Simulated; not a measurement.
# Two runs on Ti

System: Ti (C2/c, 4 atoms in the cell).
Method of the first run: DFT PBEsol, scalar-relativistic, plane waves, PAW, PAW set soft_1, no spin polarisation.

The structure derives from an entry of the Crystallography Open Database. Text and figures count atoms from 1; the logs count them from 0 in places.

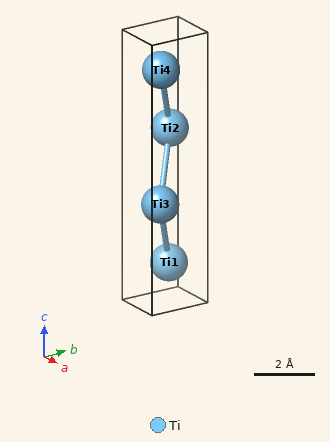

Fig. 1: The input geometry (ball-and-stick view of the cell of the calculation, seen slightly off an axis; atoms are numbered from 1 in the order of the input). Near neighbours in the crystal (not all of them lie inside the picture): Ti has 12 Ti at 2.80 to 2.90 Å.

## The input, the first run
```yaml
crystal:
  lattice:
    - [2.9001878206, 0.0, 0.0]
    - [-1.4500939103, 2.5116363284, 0.0]
    - [0.0, 0.0, 9.1816218367]
  atoms:
    - { symbol: Ti, position: [0.3187825516, 0.6666666667, 0.125] }
    - { symbol: Ti, position: [0.3478841151, 0.6666666667, 0.625] }
    - { symbol: Ti, position: [0.6521158849, 0.3333333333, 0.375] }
    - { symbol: Ti, position: [0.6812174484, 0.3333333333, 0.875] }
basis:
  ecutwfc: 520.0
kpoints:
  mp_grid: { grid: [18, 18, 6] }
hamiltonian:
  xc: pbesol
  pseudopotentials: { kind: paw, paw: { folder: soft_1 } }
scf:
  occupations: { method: gaussian, width: 0.15 }
output:
  forces: true
  stress: true
  eigenvalues: true
```

Command:
```bash
dft run input.yaml --threads 4 --pin off --max-ram 8192MiB --backend cpu --events-out ev --progress --plain --runs-dir out
```

Hardware: 4 threads of AMD EPYC (Zen 3), 32 GiB of memory available, shared host.

## Output, shortened to warnings, some set-up lines, iterations and results (the first run)
```
Warning: [file] the record states the generating functional pbe (its physics header spells it `PBE`), which answers neither for hamiltonian.xc's functional nor for the pbesol family's — results may be inconsistent (PPs are generated against a specific XC)
Basis set: ecut = 520 eV, 1847 PW (Γ), exchange–correlation on 48×48×144 points (8 copies of the dense FFT grid, shifted against one another)
Symmetry: 4 space group operations
k-points: 524 of 1944
Initial density: superposition of atomic densities (chi_scale 0.1, normalization cell)
[...]
SCF iter   1: F=—  HF=-9896.556412 eV  |F-HF|=—  |Δ(HF+E_count)|=         —  Δρ=6.39e-2  dr2=2.78e0  ethr=3.10e-3  ⟨swp⟩=3.9  Hψ=50319  notcnv=0
SCF iter   2: F=—  HF=-9895.803735 eV  |F-HF|=—  |Δ(HF+E_count)|=   7.53e-1  Δρ=2.84e-2  dr2=5.86e-1  ethr=3.10e-3  ⟨swp⟩=2.8  Hψ=30672  notcnv=0  defer=23
SCF iter   3: F=—  HF=-9895.624076 eV  |F-HF|=—  |Δ(HF+E_count)|=   1.80e-1  Δρ=5.66e-3  dr2=1.53e-2  ethr=1.22e-3  ⟨swp⟩=2.1  Hψ=22349  notcnv=0  defer=23
SCF iter   4: F=—  HF=-9895.623267 eV  |F-HF|=—  |Δ(HF+E_count)|=   8.08e-4  Δρ=8.02e-4  dr2=3.17e-4  ethr=3.19e-5  ⟨swp⟩=2.1  Hψ=21860  notcnv=0  defer=18
SCF iter   5: F=—  HF=-9895.623228 eV  |F-HF|=—  |Δ(HF+E_count)|=   3.89e-5  Δρ=1.32e-4  dr2=1.06e-5  ethr=6.61e-7  ⟨swp⟩=2.2  Hψ=20698  notcnv=0  defer=17
SCF iter   6: F=—  HF=-9895.623231 eV  |F-HF|=—  |Δ(HF+E_count)|=   2.91e-6  Δρ=5.10e-5  dr2=1.17e-6  ethr=2.20e-8  ⟨swp⟩=2.0  Hψ=27381  notcnv=0  defer=16
SCF iter   7: F=-9895.623231 eV  HF=-9895.623231 eV  |F-HF|=1.33e-8  |Δ(HF+E_count)|=   4.14e-7  Δρ=7.51e-6  dr2=2.98e-8  ethr=2.08e-10  ⟨swp⟩=3.2  Hψ=63098  notcnv=0
SCF 1 converged in 7 iterations: F = -9895.623231 eV  dr2 = 2.98e-8
SCF converged after 7 iterations
Free energy (F): -9895.623231 eV
Harris-Foulkes:  -9895.623231 eV  (|F-HF|=1.33e-8)
Internal energy: -9895.577756 eV  (E = F + TS)
E sigma→0 (E₀):  -9895.600493 eV
Entropy (-TS):   -0.045475 eV (-11.369 meV/atom)
Fermi energy:    13.762247 eV
--- Per-component energies (eV) ---
  E_band       = -604.587111
  E_kinetic    = 1127.212162
  E_local      = -3410.066468  (includes V_loc(G=0)·N_el)
  E_nonlocal   = 247.803908
  E_hartree    = 1353.466778
  E_xc         = -461.701638
  E_vxc        = -580.873886  (∫ρ·V_xc dr)
  E_paw        = -4069.648297  (= ΣΔE_a)
  E_vpaw       = -695.599129  (= ΣTr[D̂ρ^β])
  E_aug_tail   = -0.000118  (compensation charges beyond the density's cutoff)
  E_ewald      = -4683.201620
  E_core_change = 0.557538  (= ΣΔE_core)
  E_smearing   = -0.045475  (= −TS)
  E_closure    = 0.000000  (closes the sum)
  Σ components = -9895.623231   (vs F -9895.623231, Δ=0.00e0)
--- Forces (eV/Å), atoms counted from 1 ---
  atom   1  Ti     0.05746107     0.00114861     0.00509952
  atom   2  Ti    -0.05746107     0.00114861     0.00509952
  atom   3  Ti     0.05746107    -0.00114861    -0.00509952
  atom   4  Ti    -0.05746107    -0.00114861    -0.00509952
  max |Σ_I F_I| component: 0.00e0 eV/Å
--- Stress (GPa, compression-positive) ---
        0.031585       0.000000       0.000000
        0.000000      -0.024090       0.021793
        0.000000       0.021793      -0.004711
  P = ⅓ Tr σ = 0.0009 GPa (0.009 kbar)
```

For the second run the input was changed thus:
```diff
-basis:
-  ecutwfc: 520.0
-  mp_grid: { grid: [18, 18, 6] }
+  mp_grid: { grid: [22, 22, 8] }
```

Predict how the results change.

The free energy of the second run is 1.2 meV per atom higher, the joint effect of these numerical settings, which can't be told apart here. The number of SCF iterations is the same. The irreducible k-points go from 524 to 1025. The plane waves at Γ go from 1847 to 1267. On the same kind of shared host the second run took about 1.8 times as long.

## Output, shortened to warnings, some set-up lines, iterations and results (the second run)
```
Warning: [file] the record states the generating functional pbe (its physics header spells it `PBE`), which answers neither for hamiltonian.xc's functional nor for the pbesol family's — results may be inconsistent (PPs are generated against a specific XC)
Basis set: ecut = 420 eV, 1267 PW (Γ), exchange–correlation on 40×40×128 points (8 copies of the dense FFT grid, shifted against one another)
Symmetry: 4 space group operations
k-points: 1025 of 3872
Initial density: superposition of atomic densities (chi_scale 0.1, normalization cell)
[...]
SCF iter   1: F=—  HF=-9896.552504 eV  |F-HF|=—  |Δ(HF+E_count)|=         —  Δρ=6.39e-2  dr2=2.78e0  ethr=3.10e-3  ⟨swp⟩=3.8  Hψ=97711  notcnv=0
SCF iter   2: F=—  HF=-9895.799094 eV  |F-HF|=—  |Δ(HF+E_count)|=   7.53e-1  Δρ=2.84e-2  dr2=5.85e-1  ethr=3.10e-3  ⟨swp⟩=2.7  Hψ=59966  notcnv=0  defer=43
SCF iter   3: F=—  HF=-9895.619417 eV  |F-HF|=—  |Δ(HF+E_count)|=   1.80e-1  Δρ=5.66e-3  dr2=1.52e-2  ethr=1.22e-3  ⟨swp⟩=2.2  Hψ=43973  notcnv=0  defer=38
SCF iter   4: F=—  HF=-9895.618326 eV  |F-HF|=—  |Δ(HF+E_count)|=   1.09e-3  Δρ=7.75e-4  dr2=3.10e-4  ethr=3.17e-5  ⟨swp⟩=2.1  Hψ=42629  notcnv=0  defer=27
SCF iter   5: F=—  HF=-9895.618280 eV  |F-HF|=—  |Δ(HF+E_count)|=   4.58e-5  Δρ=1.36e-4  dr2=1.16e-5  ethr=6.45e-7  ⟨swp⟩=2.7  Hψ=40456  notcnv=0  defer=26
SCF iter   6: F=—  HF=-9895.618276 eV  |F-HF|=—  |Δ(HF+E_count)|=   3.92e-6  Δρ=5.09e-5  dr2=1.18e-6  ethr=2.41e-8  ⟨swp⟩=2.0  Hψ=52913  notcnv=0  defer=26
SCF iter   7: F=-9895.618276 eV  HF=-9895.618276 eV  |F-HF|=1.71e-8  |Δ(HF+E_count)|=   4.13e-7  Δρ=7.87e-6  dr2=3.31e-8  ethr=2.08e-10  ⟨swp⟩=3.2  Hψ=124085  notcnv=0
SCF 1 converged in 7 iterations: F = -9895.618276 eV  dr2 = 3.31e-8
SCF converged after 7 iterations
Free energy (F): -9895.618276 eV
Harris-Foulkes:  -9895.618276 eV  (|F-HF|=1.71e-8)
Internal energy: -9895.572869 eV  (E = F + TS)
E sigma→0 (E₀):  -9895.595573 eV
Entropy (-TS):   -0.045407 eV (-11.352 meV/atom)
Fermi energy:    13.763824 eV
--- Per-component energies (eV) ---
  E_band       = -604.540537
  E_kinetic    = 1127.180625
  E_local      = -3409.968847  (includes V_loc(G=0)·N_el)
  E_nonlocal   = 247.715553
  E_hartree    = 1353.394238
  E_xc         = -461.702206
  E_vxc        = -580.876583  (∫ρ·V_xc dr)
  E_paw        = -4069.547827  (= ΣΔE_a)
  E_vpaw       = -695.383870  (= ΣTr[D̂ρ^β])
  E_aug_tail   = -0.000322  (compensation charges beyond the density's cutoff)
  E_ewald      = -4683.201620
  E_core_change = 0.557538  (= ΣΔE_core)
  E_smearing   = -0.045407  (= −TS)
  E_closure    = -0.000000  (closes the sum)
  Σ components = -9895.618276   (vs F -9895.618276, Δ=0.00e0)
--- Forces (eV/Å), atoms counted from 1 ---
  atom   1  Ti     0.05761425     0.00114886     0.00512871
  atom   2  Ti    -0.05761425     0.00114886     0.00512871
  atom   3  Ti     0.05761425    -0.00114886    -0.00512871
  atom   4  Ti    -0.05761425    -0.00114886    -0.00512871
  max |Σ_I F_I| component: 2.78e-17 eV/Å
--- Stress (GPa, compression-positive) ---
        0.027521       0.000000       0.000000
        0.000000      -0.028226       0.021545
        0.000000       0.021545      -0.021064
  P = ⅓ Tr σ = -0.0073 GPa (-0.073 kbar)
```

## The two runs side by side

| quantity | the first run | the second run |
| --- | --- | --- |
| outcome | converged | converged |
| free energy per atom (eV) | −2473.9058 | −2473.9046 |
| energy per atom, smearing taken to zero (eV) | −2473.9001 | −2473.8989 |
| gap on the mesh (eV) | 0.00 | 0.00 |
| pressure (GPa) | 0.00 | −0.01 |
| largest force (eV/Å) | 0.058 | 0.058 |
| SCF iterations | 7 | 7 |
| irreducible k-points | 524 | 1025 |
| plane waves at Γ | 1847 | 1267 |
| wall time (shared host) | 21 s | 37 s |

For both runs: Warnings: the PAW datasets were made with another functional.
